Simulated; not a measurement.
**V4GaS8 (F-43m): from the cell to its phonons**

Aim: the phonons of V4GaS8 (F-43m) at a cell relaxed beforehand at this level. After the zone centre comes a 2×2×2 q mesh on a 6×6×6 k mesh.

Calculated with an electronic-structure code; DFT PBEsol, scalar-relativistic, plane waves, PAW; PAW set soft_1.

### Step 1. Starting point

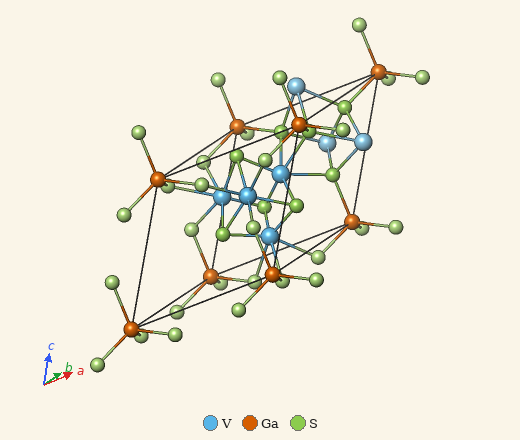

Start, viewed slightly off an axis; vanadium blue, gallium orange, sulfur green. Some periodic images of atoms are drawn too.

### Step 2. Linear response at the zone centre

The cell comes from relaxations at this level that are not shown. The zone centre comes first: it holds the modes that light can see, as far as symmetry allows. No field response is asked, since the mesh shows no gap.

File input.yaml:

```yaml
crystal:
  lattice:
    - [0.0, 4.7537408654, 4.7537408654]
    - [4.7537408654, 0.0, 4.7537408654]
    - [4.7537408654, 4.7537408654, 0.0]
  atoms:
    - { symbol: V, position: [0.6039072338, 0.6039072338, 0.6039072338] }
    - { symbol: V, position: [0.1882782986, 0.6039072338, 0.6039072338] }
    - { symbol: V, position: [0.6039072338, 0.6039072338, 0.1882782986] }
    - { symbol: V, position: [0.6039072338, 0.1882782986, 0.6039072338] }
    - { symbol: Ga, position: [0.0, 0.0, 0.0] }
    - { symbol: S, position: [0.3694842378, 0.3694842378, 0.3694842378] }
    - { symbol: S, position: [0.8915472866, 0.3694842378, 0.3694842378] }
    - { symbol: S, position: [0.3694842378, 0.3694842378, 0.8915472866] }
    - { symbol: S, position: [0.3694842378, 0.8915472866, 0.3694842378] }
    - { symbol: S, position: [0.862428067, 0.862428067, 0.862428067] }
    - { symbol: S, position: [0.4127157989, 0.862428067, 0.862428067] }
    - { symbol: S, position: [0.862428067, 0.862428067, 0.4127157989] }
    - { symbol: S, position: [0.862428067, 0.4127157989, 0.862428067] }
kpoints:
  mp_grid: { grid: [6, 6, 6] }
hamiltonian:
  xc: pbesol
  pseudopotentials: { kind: paw, paw: { folder: soft_1 }, xc_functional: pbe }
scf:
  occupations: { method: methfessel_paxton, width: 0.2 }
output:
  eigenvalues: true
phonons:
  method: dfpt
```

Run with:

```bash
$ dft run input.yaml --threads 16 --pin off --max-ram 61440MiB --backend cuda --events-out ev --progress --plain --runs-dir out --max-vram 78GiB
```

Numbers of over 12 decimals in the logs are rounded to 6 here.

The log of the run:

```text
Engine: dft, aarch64-unknown-linux-gnu
Pseudopotentials: kind: paw
Pseudopotential: V, paw, valence charge 13, recommended cutoff 420 eV (normal), soft_1/V.paw
Pseudopotential: Ga, paw, valence charge 13, recommended cutoff 420 eV (normal), soft_1/Ga.paw
Pseudopotential: S, paw, valence charge 6, recommended cutoff 420 eV (normal), soft_1/S.paw
Functional definition: PBEsol
  exchange = pbesol_x
  correlation = pbesol_c
concurrent solve slots: 14 of 16 are kept, ahead of what memory takes: no pass of the eigensolver takes more rounds on 14
[...]
Crystal: 13 atoms, lattice volume = 214.851 Å³
Basis set: ecut = 420 eV, 4279 PW (Γ), exchange–correlation on 90×90×90 points (8 copies of the dense FFT grid, shifted against one another)
Bands: 70, of which v1, the nominal top of the filled ones, is band 57 counted from 1 (56 counted from 0)
Symmetry: 24 space group operations
k-points: 68 of 216 (irreducible under 2 space group operations, time reversal used)
Non-local potential: V, projectors of the file, l = 0: 3, l = 1: 2, l = 2: 3, l = 3: 1
Non-local potential: Ga, projectors of the file, l = 0: 2, l = 1: 2, l = 2: 3, l = 3: 1
Non-local potential: S, projectors of the file, l = 0: 2, l = 1: 2, l = 2: 1
PAW form: soft (Blöchl's): semilocal exchange-correlation on the pseudo side does not see the compensation charge
PAW frozen core: V, regenerated for the run's functional, and the local potential with it (the file was generated under x = pbe(κ = 0.804, μ = 0.219515), c = pbe(β = 0.066725))
PAW frozen core: Ga, regenerated for the run's functional, and the local potential with it (the file was generated under x = pbe(κ = 0.804, μ = 0.219515), c = pbe(β = 0.066725))
PAW frozen core: S, regenerated for the run's functional, and the local potential with it (the file was generated under x = pbe(κ = 0.804, μ = 0.219515), c = pbe(β = 0.066725))
PAW one-centre angular grid: V, 590 points (default); XC on 64 Gauss nodes
PAW one-centre angular grid: Ga, 590 points (default); XC on 64 Gauss nodes
PAW one-centre angular grid: S, 110 points (default); XC on 64 Gauss nodes
Initial density: superposition of atomic densities (chi_scale 0.1, normalization cell, long waves kept (reshape's long-wave potential 0.04 eV rms))
Initial wavefunctions: pseudopotential atomic-orbital guess
[...]
Functional: x = pbesol(κ = 0.804, μ = 0.123457), c = pbesol(β = 0.046)
SCF iter   1: F=—  HF=-22390.822254 eV  |F-HF|=—  |Δ(HF+E_count)|=         —  Δρ=1.73e-1  dr2=1.61e2  ethr=3.10e-3  ⟨swp⟩=6.3  Hψ=20872  notcnv=0
preconditioner: auto → Kerker (q_TF=auto, 2.451 Å⁻¹)  [metal: Δε(μ)=0.044 eV  Ē_g=7.387 eV  σ=0.200 eV  W_gap=0.19  n_scr=58 (ndim 8)  ℏωp=22.8 eV  f_vac=0.000  D(μ)=8.76/eV (n_scr^D=64)]
SCF iter   2: F=—  HF=-22382.212086 eV  |F-HF|=—  |Δ(HF+E_count)|=    8.61e0  S|Δr|=    0.00e0  Δρ=8.79e-2  dr2=5.04e1  ethr=3.10e-3  ⟨swp⟩=3.0  Hψ=8337  notcnv=0  defer=269
SCF iter   3: F=—  HF=-22377.133535 eV  |F-HF|=—  |Δ(HF+E_count)|=    5.08e0  S|Δr|=    0.00e0  Δρ=2.62e-2  dr2=4.28e0  ethr=3.10e-3  ⟨swp⟩=4.1  Hψ=9350  notcnv=0  defer=269
SCF iter   4: F=—  HF=-22376.622746 eV  |F-HF|=—  |Δ(HF+E_count)|=   5.11e-1  S|Δr|=    0.00e0  Δρ=8.54e-3  dr2=4.47e-1  ethr=3.10e-3  ⟨swp⟩=2.1  Hψ=6013  notcnv=0  defer=315
SCF iter   5: F=—  HF=-22376.579377 eV  |F-HF|=—  |Δ(HF+E_count)|=   4.34e-2  S|Δr|=    0.00e0  Δρ=4.36e-3  dr2=4.59e-2  ethr=3.96e-4  ⟨swp⟩=2.0  Hψ=7225  notcnv=0  defer=315
SCF iter   6: F=—  HF=-22376.554973 eV  |F-HF|=—  |Δ(HF+E_count)|=   2.44e-2  S|Δr|=    0.00e0  Δρ=1.85e-3  dr2=1.19e-2  ethr=4.06e-5  ⟨swp⟩=2.0  Hψ=8201  notcnv=0  defer=315
[...]
SCF iter  15: F=—  HF=-22376.553291 eV  |F-HF|=—  |Δ(HF+E_count)|=  7.28e-12  S|Δr|=    0.00e0  Δρ=1.12e-7  dr2=2.06e-11  ethr=1.00e-12  ⟨swp⟩=2.0  Hψ=4815  notcnv=0  defer=315
SCF iter  16: F=—  HF=-22376.553291 eV  |F-HF|=—  |Δ(HF+E_count)|=  2.91e-11  S|Δr|=    0.00e0  Δρ=3.93e-8  dr2=4.36e-12  ethr=1.00e-12  ⟨swp⟩=15.1  Hψ=29895  notcnv=0
SCF iter  17: F=-22376.553291 eV  HF=-22376.553291 eV  |F-HF|=0.00e0  |Δ(HF+E_count)|=  3.27e-11  S|Δr|=    0.00e0  Δρ=1.89e-8  dr2=9.97e-13  ethr=1.00e-12  ⟨swp⟩=6.0  Hψ=18633  notcnv=0
SCF 1 converged in 17 iterations: F = -22376.553291 eV  dr2 = 9.97e-13
  greatest PAW one-centre occupation: 1.000 electrons in one spin orbital (limit 2), on the V atom at site 3 (counted from 0), in its partial waves of l = 0
[...]
NSCF: frozen V_eff on 16 k-points
[...]
NSCF: frozen V_eff on 16 k-points
[...]
DFPT response loops at q = (0, 0, 0) (fractional): preconditioner auto → Kerker (q_TF=auto, 2.451 Å⁻¹) (partly filled bands, converged f_vac=0.005); β = 1.00, the filter's whole step (`scf.mixing.beta` (0.50) is not read by the response loops under this deck's `scf.mixing.preconditioner`; to damp them name `kerker` or `kerker_dos`, under which they read `scf.mixing.beta`, and type it under 1.00, their step now; both keys bind the ground state too); Anderson in place of MSR1; while a model of the screening serves, it and β = 1 on shorter waves in the place of filter and β
SCF converged after 17 iterations
Stability not checked: this state was not tested for a lower state beside it, because cold or Methfessel-Paxton smearing, or corrected tetrahedra, fill the levels in a way that the test cannot read (fill_not_monotonic; see scf.lower_state_search)
Free energy (F): -22376.553291 eV
Harris-Foulkes:  -22376.553291 eV  (|F-HF|=0.00e0)
Internal energy: -22376.554863 eV  (E = F + TS)
E sigma→0 (E₀):  -22376.553684 eV
Entropy (-TS):   0.001572 eV (0.121 meV/atom)
Fermi energy:    9.923560 eV
--- Per-component energies (eV) ---
  E_band       = -855.428967
  E_kinetic    = 2149.209552
  E_local      = -8998.724160  (includes V_loc(G=0)·N_el)
  E_nonlocal   = 515.414900
  E_hartree    = 4058.755663
  E_xc         = -1229.108302
  E_vxc        = -1304.282223  (∫ρ·V_xc dr)
  E_paw        = -11087.579277  (= ΣΔE_a)
  E_vpaw       = -1334.562371  (= ΣTr[D̂ρ^β])
  E_aug_tail   = 0.003946  (compensation charges beyond the density's cutoff)
  E_ewald      = -7786.484477
  E_core_change = 1.957291  (= ΣΔE_core)
  E_smearing   = 0.001572  (= −TS)
  E_closure    = -0.000000  (closes the sum)
  Σ components = -22376.553291   (vs F -22376.553291, Δ=0.00e0)
--- Band table (eV; the first three rows and the last of 68) ---
  k-point 0: bands = [... 53 lower, 9.0789, 9.0789, 9.0789, 10.0045, 10.0045, 10.0045, 11.4335, 11.4335, ... 1 higher]
  k-point 1: bands = [... 53 lower, 8.9138, 9.1810, 9.1810, 10.0401, 10.0401, 10.0763, 11.3650, 11.3650, ... 1 higher]
  k-point 2: bands = [... 53 lower, 8.7862, 9.3507, 9.3507, 10.0554, 10.0554, 10.1077, 11.3117, 11.3202, ... 1 higher]
  k-point 67: bands = [... 53 lower, 8.9164, 9.4036, 9.4036, 10.0457, 10.0457, 10.0864, 11.2975, 11.3531, ... 1 higher]
--- Phonons (Γ-DFPT): 4 representative perturbations + reference (Σ response iterations 25) ---
  ASR residual: 1.925e-4 → 0.000e0 eV/Å²; symmetrization residual: 6.654e-8 eV/Å²
  ASR residual per site (eV/Å²): 1.20e-4 1.20e-4 1.20e-4 1.20e-4 2.15e-5 1.92e-4 1.92e-4 1.92e-4 1.92e-4 1.49e-4 1.49e-4 1.49e-4 1.49e-4
  Γ frequencies (cm⁻¹): 0.00 0.00 0.00 110.61 110.61 110.61 150.14 150.14 150.14 173.33 173.33 173.33 196.63 196.63 234.48 234.48 234.48 259.65 259.65 296.39 296.39 296.39 326.64 341.44 341.44 341.44 346.64 346.64 346.64 350.00 350.00 363.51 363.51 363.51 392.81 432.30 454.12 454.12 454.12
  non-analytic LO–TO correction: not included (Born effective charges unavailable; polar crystals: no LO–TO splitting at Γ)
```

It took 5.4 s on 1 × NVIDIA GB200 with 16 threads of Arm Neoverse V2, shared host; peak memory 2.2 GiB; 29 s of CPU time.

This step gave:

| Item | Value |
| --- | --- |
| volume per atom | 16.53 Å³ |
| gap on the k-mesh | 0 eV |
| sum-rule residual before enforcement | 1.92e-4 eV/Å² |
| point group | -43m |
| highest optical mode at the zone centre (no LO-TO term) | 454.1 cm⁻¹ |
| lowest optical zone-centre mode | 110.6 cm⁻¹ |

Patterns of degenerate modes are one choice out of their space. Modes at Γ, with each element's share of the kinetic energy; the lowest 24 and highest 6 of 39:

```csv
mode,frequency (cm⁻¹),symmetry,V %,Ga %,S %
1,0.0,acoustic,38,13,48
2,0.0,acoustic,38,13,48
3,0.0,acoustic,38,13,48
4,110.6,T2,37,30,32
5,110.6,T2,37,30,32
6,110.6,T2,37,30,32
7,150.1,T1,44,0,56
8,150.1,T1,44,0,56
9,150.1,T1,44,0,56
10,173.3,T2,35,30,35
11,173.3,T2,35,30,35
12,173.3,T2,35,30,35
13,196.6,E,62,0,38
14,196.6,E,62,0,38
15,234.5,T1,0,0,100
16,234.5,T1,0,0,100
17,234.5,T1,0,0,100
18,259.6,E,3,0,97
19,259.6,E,3,0,97
20,296.4,T2,11,6,83
21,296.4,T2,11,6,83
22,296.4,T2,11,6,83
23,326.6,A1,72,0,28
24,341.4,T2,42,0,58
34,363.5,T2,0,20,80
35,392.8,A1,5,0,95
36,432.3,A1,23,0,77
37,454.1,T2,37,0,63
38,454.1,T2,37,0,63
39,454.1,T2,37,0,63
```

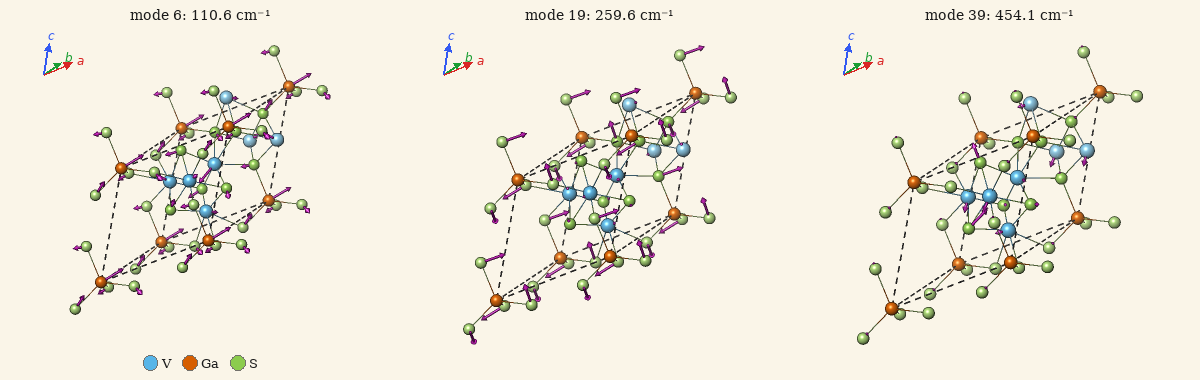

Displacement patterns of modes 6, 19 and 39 at Γ; arrows are exaggerated. Some periodic images of atoms are drawn too.

Before it was imposed, the acoustic sum rule was missed by 1.9e-4 eV/Å². Small misses are needed for a sound result but don't prove that mesh and cutoff are converged. The lowest optical mode is real, 111 cm⁻¹.

(Part 1 of 2 ends here.)

[Logs are printed without paths, hosts, clocks, repeated set-up lines and the standing remarks that a program may print on its own settings, such as how far it seeks lower states.]

[Hosts, paths, dates, database ids (printed as entryN), source tags and the programs' standing remarks are cut or masked in the printed files.]
